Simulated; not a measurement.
# C (P6_3/mmc, 4 atoms in the cell): from the cell to its phonons

How does C (P6_3/mmc, 4 atoms in the cell) vibrate, and is this structure a minimum?

Main program and level: unnamed code; DFT LDA, scalar-relativistic, plane waves, PAW.

**What experiment says.**

For C, hexagonal graphite (earlier work), “The phonon dispersion of graphite by inelastic x-ray scattering” (2007, arxiv:0705.2418) quotes earlier work: lattice constant a 2.464 Å [literature value from earlier neutron diffraction, different sample]; lattice constant c 6.711 Å [literature value from earlier neutron diffraction, different sample]; infrared mode (A2u mode at Gamma) 107.5 meV [literature value quoted in introductory discussion; measurement details not given]; infrared mode (E1u IR-active mode at Gamma) 196.9 meV [literature value quoted in introductory discussion; measurement details not given].

For C, hexagonal graphite (graphite, earlier literature report), “Can buckling account for the features seen in graphite's Raman spectra?” (2005, arxiv:cond-mat/0510783) quotes earlier work: Raman mode (low-frequency E2g mode, zone centre) 42 cm⁻¹ [literature value quoted in the introduction].

Report form: the programs' logs are mostly left out.

The database entry behind the starting cell differs from later determinations by our own check (0.1 to 0.3 % short, probably kX units), so it need not match the best structure at ambient conditions.

## (1) The structure

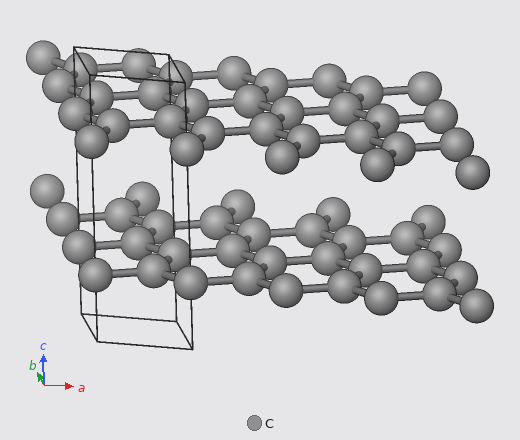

The cell as given, slightly off an axis (carbon grey). 4×3×1 cells are drawn. Bonds to atoms that aren't drawn are left out. Some periodic images of atoms are drawn too.

## (2) Bringing the structure to rest

The cell and atoms are relaxed, since residual forces and stress would shift the frequencies.

input.yaml

```yaml
crystal:
  lattice:
    - [2.456, 0.0, 0.0]
    - [-1.228, 2.1269583917, 0.0]
    - [0.0, 0.0, 6.696]
  atoms:
    - { symbol: C, position: [0.0, 0.0, 0.75] }
    - { symbol: C, position: [0.0, 0.0, 0.25] }
    - { symbol: C, position: [0.3333333333, 0.6666666667, 0.75] }
    - { symbol: C, position: [0.6666666667, 0.3333333333, 0.25] }
kpoints:
  mp_grid: { grid: [24, 24, 8] }
hamiltonian:
  xc: lda
scf:
  occupations: { method: gaussian, width: 0.1 }
output:
  forces: true
  stress: true
  eigenvalues: true
relax:
  adjacent_minimum: "off"
  f_tol: 0.005
  max_steps: 80
  cell: { stress_tol: 0.05 }
```

Command:

```sh
> dft run input.yaml --threads 4 --pin off --max-ram 15360MiB --backend cpu --events-out ev --progress --plain --runs-dir out
```

Elapsed: 12 s, on 4 threads of Arm Neoverse V1, shared host; peak memory 0.41 GiB.

Step by step:

```tsv
step	energy less that of the first step (eV)	largest force component (eV/Å)	pressure (GPa)	volume (Å³)
1	0.0000	0.0000	-3.89	34.98
2	-0.0067	0.0000	-1.20	34.64
3	-0.0077	0.0000	0.02	34.52
4*	-0.0059	0.0000	-0.06	34.52
5	-0.0062	0.0000	-0.01	34.46
6*	-0.0059	0.0000	-0.01	34.46
```

Relaxation steps marked * repeat the geometry before them on a plane-wave basis chosen anew for their cell, so energy and pressure can jump there.

The run keeps the 24 symmetry operations that it works with, so distortions that break them were not tested.

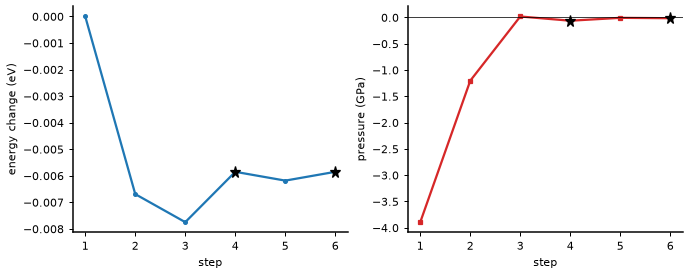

Energy and pressure along the relaxation. Stars mark steps on a basis chosen anew.

```tsv
conventional cell, symmetrised	before	after	change
a (Å)	2.456	2.445	-0.5 %
b (Å)	2.456	2.445	-0.5 %
c (Å)	6.696	6.656	-0.6 %
volume (Å³/atom)	8.74	8.61	-1.5 %
```

Final coordinates:

```cif
data_structure
_symmetry_space_group_name_H-M 'P 1'
_symmetry_Int_Tables_number 1
_cell_length_a 2.4449
_cell_length_b 2.4449
_cell_length_c 6.6562
_cell_angle_alpha 90.000
_cell_angle_beta 90.000
_cell_angle_gamma 120.000
_cell_volume 34.46
loop_
_atom_site_label
_atom_site_type_symbol
_atom_site_fract_x
_atom_site_fract_y
_atom_site_fract_z
_atom_site_occupancy
C1 C 0.00000 0.00000 0.75000 1
C2 C 0.00000 0.00000 0.25000 1
C3 C 0.33333 0.66667 0.75000 1
C4 C 0.66667 0.33333 0.25000 1
```

Numbers from this step:

| Quantity | Value |
| --- | --- |
| pressure | -0.01377 GPa |
| volume per atom | 8.614 Å³ |
| gap on the k-mesh | 0 eV |

In this step the volume went from 8.74 to 8.61 Å³/atom.

## (3) Tight relaxation

Phonons need a cell at rest on their own settings, so the relaxation is repeated with tight tolerances on forces and stress, using the mesh and the filling of the phonon run that follows.

input.yaml

```yaml
crystal:
  lattice:
    - [2.4449134672, 0.0, 0.0]
    - [-1.2224567336, 2.1173571727, 0.0]
    - [0.0, 0.0, 6.6562341665]
  atoms:
    - { symbol: C, position: [0.0, 0.0, 0.75] }
    - { symbol: C, position: [0.0, 0.0, 0.25] }
    - { symbol: C, position: [0.3333333333, 0.6666666667, 0.75] }
    - { symbol: C, position: [0.6666666667, 0.3333333333, 0.25] }
kpoints:
  mp_grid: { grid: [24, 24, 8] }
hamiltonian:
  xc: lda
scf:
  occupations: { method: methfessel_paxton, width: 0.2 }
output:
  forces: true
  stress: true
  eigenvalues: true
relax:
  adjacent_minimum: "off"
  f_tol: 0.001
  max_steps: 60
  cell: { stress_tol: 0.01 }
```

Run time: 9.1 s. Hardware: 4 threads; peak memory 0.41 GiB; 35 s of CPU time.

Relaxation path:

```tsv
step	energy less that of the first step (eV)	largest force component (eV/Å)	pressure (GPa)	volume (Å³)
1	0.0000	0.0000	-0.01	34.46
2	-0.0001	0.0000	0.00	34.43
3*	0.0000	0.0000	-0.01	34.43
4	-0.0001	0.0000	0.00	34.42
5*	0.0000	0.0000	0.00	34.42
```

Relaxation steps marked * repeat the geometry before them on a plane-wave basis chosen anew for their cell, so energy and pressure can jump there.

Forces are held to the 24 operations that the run works with; a distortion that breaks them can't arise in this run.

```tsv
conventional cell, symmetrised	before	after	change
a (Å)	2.445	2.445	-0.0 %
b (Å)	2.445	2.445	-0.0 %
c (Å)	6.656	6.649	-0.1 %
volume (Å³/atom)	8.61	8.61	-0.1 %
```

Final coordinates:

```xyz
4
Lattice="2.4449 0.0000 0.0000 -1.2225 2.1173 0.0000 0.0000 0.0000 6.6494" Properties=species:S:1:pos:R:3 pbc="T T T"
C     0.0000    0.0000    4.9871
C     0.0000    0.0000    1.6624
C     0.0000    1.4116    4.9871
C     1.2225    0.7058    1.6624
```

Numbers from this step:

```
pressure        : -0.002912 GPa
volume per atom : 8.606 Å³
```

The forces vanish by symmetry and the pressure is -0.003 GPa, within the tolerances set. The cell now holds 8.61 Å³/atom.

## (4) Modes at Γ

The zone centre is the only wavevector solved here; it holds the modes that light can see, as far as symmetry allows. No field response is asked, since the mesh shows no gap.

input.yaml, the sections that differ from step 3:

```yaml
crystal:
  lattice:
    - [2.4449026416, 0.0, 0.0]
    - [-1.2224513208, 2.1173477974, 0.0]
    - [0.0, 0.0, 6.6494068753]
  atoms:
    - { symbol: C, position: [0.0, 0.0, 0.75] }
    - { symbol: C, position: [0.0, 0.0, 0.25] }
    - { symbol: C, position: [0.3333333333, 0.6666666667, 0.75] }
    - { symbol: C, position: [0.6666666667, 0.3333333333, 0.25] }
output:
  eigenvalues: true
phonons:
  method: dfpt
# kpoints, hamiltonian, scf: as in step 3
# relax: removed
```

It took 31 s on 4 threads; peak memory 1.3 GiB.

Numbers from this step:

| Item | Value |
| --- | --- |
| sum-rule residual before enforcement | 2.61e-5 eV/Å² |
| point group | 6/mmm |
| highest optical mode at the zone centre (no LO-TO term) | 1604 cm⁻¹ |
| lowest optical zone-centre mode | 41.87 cm⁻¹ |

Patterns of degenerate modes are one choice out of their space. Modes at Γ:

```tsv
mode	frequency (cm⁻¹)	symmetry
1	0.0	acoustic
2	0.0	acoustic
3	0.0	acoustic
4	41.9	E2g
5	41.9	E2g
6	109.7	B1g
7	885.0	B1g
8	890.2	A2u
9	1599.3	E2g
10	1599.3	E2g
11	1603.7	E1u
12	1603.7	E1u
```

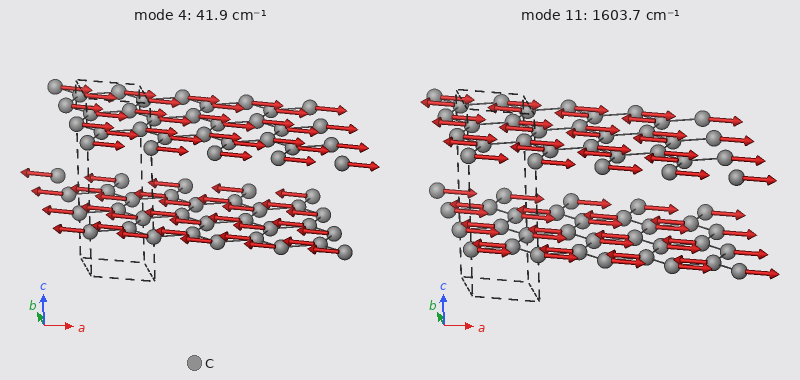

Displacement patterns of modes 4 and 11 at Γ; arrows are exaggerated. Bonds to atoms that aren't drawn are left out. 4×3×1 cells are drawn. Some periodic images of atoms are drawn too.

Before it was imposed, the acoustic sum rule was missed by 2.6e-5 eV/Å². Small misses are needed for a sound result but don't prove that mesh and cutoff are converged. The lowest optical mode is real, 41.9 cm⁻¹.

## (5) Outcome

| Property | Result |
| --- | --- |
| space group after relaxation (within 0.01 Å) | P6_3/mmc |
| volume per atom | 8.61 Å³ |
| electronic character | no gap on this mesh |
| highest optical mode at the zone centre (no LO-TO term) | 1604 cm⁻¹ |
| lowest optical zone-centre mode | 41.9 cm⁻¹ |
| imaginary modes at Γ (the only wavevector solved) | none |

In words: The structure is stable against zone-centre distortions, since no mode there is imaginary; other wavevectors were not solved, so zone-boundary instabilities are untested. The optical modes at Γ span 42 to 1604 cm⁻¹. No dispersion was computed. With no gap, or one that is small against the smearing, the frequencies hang on the k mesh and the smearing, most of all near Kohn anomalies. These are harmonic frequencies at zero temperature: anharmonic shifts, linewidths and thermal expansion are left out.

Computed beside measured:

| quantity | measured | LDA, PAW |
| --- | --- | --- |
| lattice constant a (Å) | 2.464 | 2.445 (-0.8 %) |
| lattice constant c (Å) | 6.711 | 6.649 (-0.9 %) |
| Raman mode, low-frequency E2g mode … (cm⁻¹) | 42 | 42 (-0.3 %) |
| infrared mode, A2u mode at Gamma (cm⁻¹) | 867 | 890 (+2.7 %) |
| infrared mode, E1u IR-active mode at Gamma (cm⁻¹) | 1588 | 1604 (+1.0 %) |

Measured values from arxiv:0705.2418 (2007) and arxiv:cond-mat/0510783 (2005).

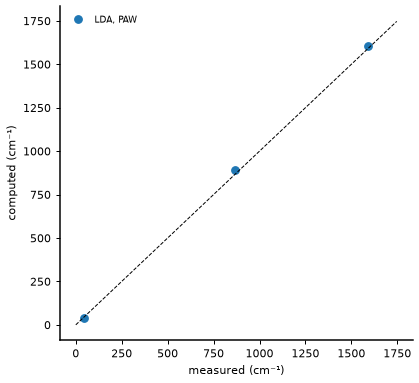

Computed against measured frequencies; the dashed line marks agreement.

Verdict: Measured modes were matched to the nearest mode of that symmetry; at LDA, PAW, 3 of them have a partner, and the computed frequencies miss them by 1.3 % on average (mean signed +1.1 %), which is good agreement. The lattice constant a is off by -0.8 %: fair agreement. The lattice constant c is off by -0.9 %: fair agreement. The grades are ours: good and fair within 0.7 and 1.5 % for the lattice constant a, 0.8 and 2 % for the lattice constant c, 3 and 7 % for the Raman mode and 3 and 7 % for the infrared mode. Zero-point motion and thermal expansion are not in the computed lattice constants, Raman mode and infrared mode.

[Logs are printed without paths, hosts, clocks, repeated set-up lines and the standing remarks that a program may print on its own settings, such as how far it seeks lower states.]

[Hosts, paths, dates, database ids (printed as entryN), source tags and the programs' standing remarks are cut or masked in the printed files.]
